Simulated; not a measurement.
# As_H (−1) in a 96-atom cell of MgH2 (P4_2/mnm), part 2 of 2

How does the lattice of MgH2 (P4_2/mnm) respond to As_H at charge −1, and which states lie at the filling edge? The model is a cell of 96 host atoms with 1 H taken out and 1 As put in.

Plane-wave PAW DFT, PBE; relaxation and single points of a defect supercell at fixed charge in a uniform background.

So far: Set-up; Relaxing the atoms, PBE.

**3. Single point on the relaxed structure**

Level of this step: plane-wave PAW DFT, PBE; single point of a charged defect supercell on the structure relaxed with PBE.

Defect states can disperse in a cell of this size, so the energy is taken again at a 2×2×2 shifted mesh, on the relaxed structure. This run also reports how far each state near the gap is spread, and the spin density at the nuclei.

The sampling is now a 2×2×2 shifted mesh.

File qm1_M1.point/input.yaml:

```yaml
crystal:
  checkpoint: "../qm1_M1.relax.run"
  host: checkpoint
total_charge: -1
basis:
  ecutwfc: 420
  xc_grid: 2
hamiltonian:
  xc: pbe
kpoints:
  mp_grid: { grid: [2, 2, 2], shift: [0.5, 0.5, 0.5] }
magnetization:
  spin_polarized: true
  initial_magnetization: 1
  spin_locking: { lock_magnetization: hard }
scf:
  occupations: { method: fermi_dirac, width: 0.01 }
  max_iter: 100
output:
  forces: true
  eigenvalues: true
  charged_corrections:
    epsilon: [3.95, 3.95, 4.0]
    static_epsilon: [11.34, 11.34, 8.61]
    defect_position: [0.5, 0.5, 0.652214]
  eigenstates: { localisation: true }
  populations: true
  efg: {}
checkpoint:
  read: "../qm1_M1.relax.run"
  write: "../qm1_M1.point.run"
  compress: false
  write_wavefunctions: false
  write_every: 100000
```

The run is started by

```console
$ dft run input.yaml --threads 4 --pin off --max-ram 6594MiB --backend cpu --events-out ev --progress --plain --runs-dir out
```

Numbers of over 12 decimals in the logs are rounded to 6 here.

What it wrote:

```text
[...]
crystal.checkpoint: the structure is that of <dir>, a `relax` run, at its step 16: its result, under pbe at a charge of -1 e; 96 atoms read, 0 with a starting moment; crystal.structure_sha256 for this input is
[...]
Crystal: 96 atoms, lattice volume = 983.289 Å³
Basis set: ecut = 420 eV, 19225 PW (Γ), exchange–correlation on 150×150×180 points (8 copies of the dense FFT grid, shifted against one another)
Bands: 296, of which v1, the nominal top of the filled ones, is band 200 counted from 1 (199 counted from 0)
Symmetry: 1 space group operations
[...]
k-points: 4 of 8 (time reversal used)
[...]
Stability of the state it starts from, as read at its close in the collinear treatment: not read negative (Ritz values of 1 − χ₀K, real part plus size of imaginary part, from 1.0 to 1.4, by its mixing steps under no symmetry); [...]
Starting moments: Σ|m| = 1 μB on 96 of 96 sites; this step starts from the density that it was given
[...]
iter 1 solved again at ethr=2.49e-6 eV; its pass at ethr=3.10e-3 eV (dr2=9.92e-3 eV) is discarded
[...]
SCF iter   7: F=-67427.492168 eV  HF=-67427.492168 eV  |F-HF|=6.69e-10  |Δ(HF+E_count)|=   2.26e-8  Δρ=2.19e-7 (↑2.17e-7 ↓2.19e-7)  dr2=1.95e-9  dr2_m=4.28e-11  M=1.000 μB ∫|m|=1.082 μB  ethr=6.84e-12  ⟨swp⟩=3.0  Hψ=4568  notcnv=0
SCF 1 converged in 7 iterations: F = -67427.492168 eV  dr2 = 1.95e-9
[...]
SCF converged after 7 iterations
[...]
Magnetization: 1.0000 μB (200.0000 up, 199.0000 down)
Absolute magnetization: 1.0782 μB (∫|ρ↑−ρ↓|, with the PAW one-centre terms)
[...]
Per-site moments (μB) at R_I (Å): [(0.000218311, 0.790015), (7.295230858787323e-5, 0.786237), (6.998315629907145e-5, 0.802609), [... 93 left out ...]
Free energy (F): -67427.492168 eV
[...]
Internal energy: -67427.492168 eV  (E = F + TS)
E sigma→0 (E₀):  -67427.492168 eV
Fermi energy:    4.443257 (↑ 5.050367, ↓ 4.210029) eV
[...]
--- Forces (eV/Å), atoms counted from 1 ---
  atom   1  Mg    -0.00308879    -0.00648880     0.01287938
  atom   2  Mg     0.01011451     0.01382904    -0.00123336
  [... 11 atoms left out ...]
  atom  14  Mg    -0.04447604    -0.00070351     0.02781640
  [... 9 atoms left out ...]
  atom  24  H     -0.00601563    -0.02740078     0.00106497
  [... 18 atoms left out ...]
  atom  43  H      0.01022644    -0.02295151     0.00049914
  atom  44  H      0.00939940    -0.02233991    -0.00072089
  [... 37 atoms left out ...]
  atom  82  H      0.00938747    -0.00334885    -0.00970410
  atom  83  H     -0.00605014    -0.02924452     0.00013539
  [... 1 atom left out ...]
  atom  85  Mg    -0.04669084     0.00093866    -0.02823255
  [... 1 atom left out ...]
  atom  87  Mg     0.00061753     0.04951071    -0.00218491
  [... 1 atom left out ...]
  atom  89  H      0.02024292    -0.00320788    -0.00050043
  [... 3 atoms left out ...]
  atom  93  As     0.01997419     0.03449768     0.00012228
  [... 3 atoms left out ...]
  max |Σ_I F_I| component: 1.62e-5 eV/Å
--- PAW observables at the nuclei: V_zz in 10²¹ V/m², potentials from the cell's mean, atoms counted from 1 ---
  [... 26 lines on atoms farther from the defect left out ...]
  atom  14  Mg V_zz =    -0.983613   η = 0.4920   by run symmetry: allowed
            electrostatic potential = -1097.524845 V   contact ρ = 7797.451551 e/Å³   contact ρ_s (e/Å³): all electrons +0.325954, valence +0.323197
  [... 18 lines on atoms farther from the defect left out ...]
  atom  24  H  V_zz =    -0.522187   η = 0.3899   by run symmetry: allowed
[...]
atom  43  H  V_zz =    -0.473586   η = 0.5672   by run symmetry: allowed
[...]
atom  44  H  V_zz =    -0.473960   η = 0.5672   by run symmetry: allowed
[...]
atom  82  H  V_zz =    -0.480327   η = 0.8089   by run symmetry: allowed
[...]
atom  83  H  V_zz =    -0.522074   η = 0.3890   by run symmetry: allowed
[...]
atom  85  Mg V_zz =    -0.982139   η = 0.4988   by run symmetry: allowed
[...]
atom  87  Mg V_zz =    -1.808841   η = 0.4333   by run symmetry: allowed
[...]
atom  89  H  V_zz =    -0.501416   η = 0.4977   by run symmetry: allowed
[...]
atom  93  As V_zz =   +30.400480   η = 0.1261   by run symmetry: allowed
[...]
F Makov-Payne    = n/a  (the rows are of the electrons' constant alone; dft place-levels tells what screens the charge)
[...]
--- Band table (eV; the first three rows and the last of 8) ---
[...]
[... further k-points left out ...]
--- Löwdin populations: 96 sites ---
  site symbol       q [e]    m [muB]
     0     Mg      8.5564     0.0009
     1     Mg      8.5386     0.0003
  [... 11 atoms left out ...]
    13     Mg      8.5651     0.0163
  [... 9 atoms left out ...]
    23      H      1.6785     0.0047
  [... 18 atoms left out ...]
    42      H      1.6788     0.0024
    43      H      1.6788     0.0025
  [... 37 atoms left out ...]
    81      H      1.6758     0.0027
    82      H      1.6787     0.0047
  [... 1 atom left out ...]
    84     Mg      8.5651     0.0166
  [... 1 atom left out ...]
    86     Mg      8.5586    -0.0006
  [... 1 atom left out ...]
    88      H      1.6759     0.0177
  [... 3 atoms left out ...]
    92     As     16.5555     0.4792
  [... 3 atoms left out ...]
  spilling = 0.006986 (of n_electrons = 399.000000)
```

Elapsed: 2.7 min, on 4 threads of Arm Neoverse V2, shared host; peak memory 5.7 GiB; 10 min of CPU time.

Under PBE at a 2×2×2 shifted mesh the largest force component on this structure is 0.07 eV/Å.

From eigenstates.tsv, first k-point; energies on the run's zero. The participation number counts the atoms that a state is spread over, of 96; bands count from 0.

```tsv
spin	band	energy (eV)	occupation	participation	largest share on	share
down	193	1.831	1.00	36.4	H57	0.08
down	194	1.911	1.00	47.9	H71	0.05
down	195	2.026	1.00	33.8	H20	0.09
down	196	2.096	1.00	47.2	H79	0.06
down	197	3.354	1.00	7.2	As93	0.34
down	198	3.638	1.00	5.1	As93	0.43
down	199	4.778	0.00	6.5	As93	0.31
down	200	6.007	0.00	79.1	Mg50	0.02
down	201	6.314	0.00	78.4	Mg16	0.02
down	202	6.497	0.00	76.2	H77	0.02
down	203	6.789	0.00	83.0	Mg27	0.02
up	194	1.895	1.00	46.9	H79	0.05
up	195	2.015	1.00	32.5	H20	0.09
up	196	2.082	1.00	48.8	H79	0.06
up	197	3.246	1.00	7.5	As93	0.33
up	198	3.521	1.00	5.2	As93	0.42
up	199	4.064	1.00	5.9	As93	0.33
up	200	5.990	0.00	78.6	Mg50	0.03
up	201	6.307	0.00	78.6	Mg16	0.02
up	202	6.486	0.00	76.9	H77	0.02
up	203	6.774	0.00	82.4	Mg27	0.02
up	204	6.847	0.00	72.1	Mg76	0.04
```

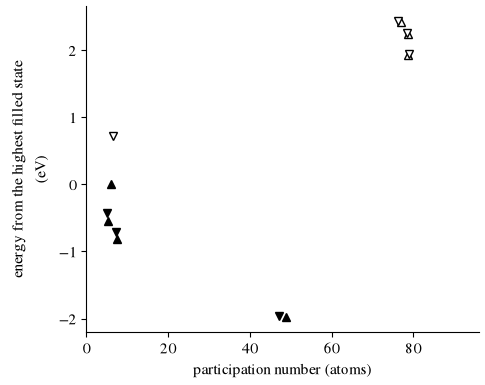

States next to the filling edge at the first k-point: energy against spread. Filled marks are occupied, open marks empty; triangles up and down are the spins.

Under PBE at the first k-point of a 2×2×2 shifted mesh, the highest filled state is spin up, spread over 6 of 96 atoms, and the lowest empty one, 0.71 eV above it, is spin down, spread over 7 of 96 atoms.

Löwdin populations of the atoms near the centre, and their excess over far atoms of the same element, which can also hold differences between inequivalent host sites (the log counts sites from 0):

```tsv
atom	distance from the centre (Å)	electrons	excess
As93	1.30	16.555	-
Mg85	2.13	8.565	0.014
Mg14	2.14	8.565	0.014
Mg87	2.37	8.559	0.008
H89	2.57	1.676	-0.012
H44	2.68	1.679	-0.009
H43	2.68	1.679	-0.009
H83	2.69	1.679	-0.009
```

The largest moments in the atoms' spheres: H66 0.18, As93 0.14, H89 0.01, H96 0.01, H11 0.01, Mg85 0.01 μB.

Contact couplings A = (2/3) μ0 ge μB gN μN ρs / (2S h), for each element's most abundant magnetic isotope:

```tsv
atom	isotope	distance from the centre (Å)	contact spin density (e/Å³)	A (MHz)
As93	75As	1.30	4.09	465.4
H66	1H	3.44	0.599	396.8
H89	1H	2.57	0.0378	25.1
H96	1H	5.61	0.0240	15.9
H11	1H	5.61	0.0235	15.6
Mg85	25Mg	2.13	0.332	-13.5
Mg14	25Mg	2.14	0.326	-13.2
H83	1H	2.69	0.0158	10.5
H24	1H	2.70	0.0157	10.4
H58	1H	4.48	0.00974	6.5
```

From the caveats of place-levels on the PBE run of this state at a 2×2×2 shifted mesh, each cut to its opening words:

- charge −1 (1 μB): how wide its charge is, is not read beside other atoms or cores, and a band state would take no correction
- charge −1 (1 μB): its displacements don't fall off away from the defect: farther atoms stand 0.049 Å off the host's places

**4. What came out**

```
charge                                                                 : −1
total moment                                                           : 1.00 μB, locked in the input
energy gained in the first finished relaxation of this state as set up : 9.14 eV, from the randomly displaced start
largest displacement from the ideal sites                              : 1.30 Å
neighbours of As93                                                     : H 2.14, Mg 2.46, Mg 2.57, Mg 2.59, Mg 2.59, Mg 2.89, Mg 2.89 Å
move of As93 off its site                                              : 1.30 Å
highest filled state at the first k-point                              : spin up, spread over 6 of 96 atoms
lowest empty state at the first k-point                                : 0.71 eV above it, spin down, spread over 7 of 96 atoms
largest contact hyperfine coupling                                     : 465 MHz (75As, As93)
```

**Reading.** At charge −1 the cell relaxes by 9.14 eV from its start (a figure that depends in part on that start) in its first finished relaxation; after the last one (PBE) atoms stand up to 1.30 Å from the ideal sites; at the first k-point the highest filled state is spread over 6 of 96 atoms and the lowest empty one lies 0.71 eV above it. place-levels (PBE) holds charge −1 at 1 μB, and puts (0/−1) at 3.76 eV (no change of the lowest state) and (−1/−2) at 2.30 eV (no change of the lowest state) above the valence top, with a gap of 3.72 eV. The energy fell by 9.142 eV from the randomly displaced start; against the sites as typed, As93 ends farthest off, by 1.30 Å, once the mean shift is taken out. As93 ends 1.30 Å from where it was put, so the defect's name tells the start alone. Limits: PBE makes the gap too small and tends to spread out bound carriers.

[Logs are printed without paths, hosts, clocks, repeated set-up lines and the standing remarks that a program may print on its own settings, such as how far it seeks lower states.]

[Hosts, paths, dates, database ids (printed as entryN), source tags and the programs' standing remarks are cut or masked in the printed files.]

[A defect's name tells the site on which it was built; relaxed atoms can leave that site.]

[For some hosts the program warned that the k-mesh of the response run may be too coarse for force constants and the static dielectric constant; such warnings are not shown here.]
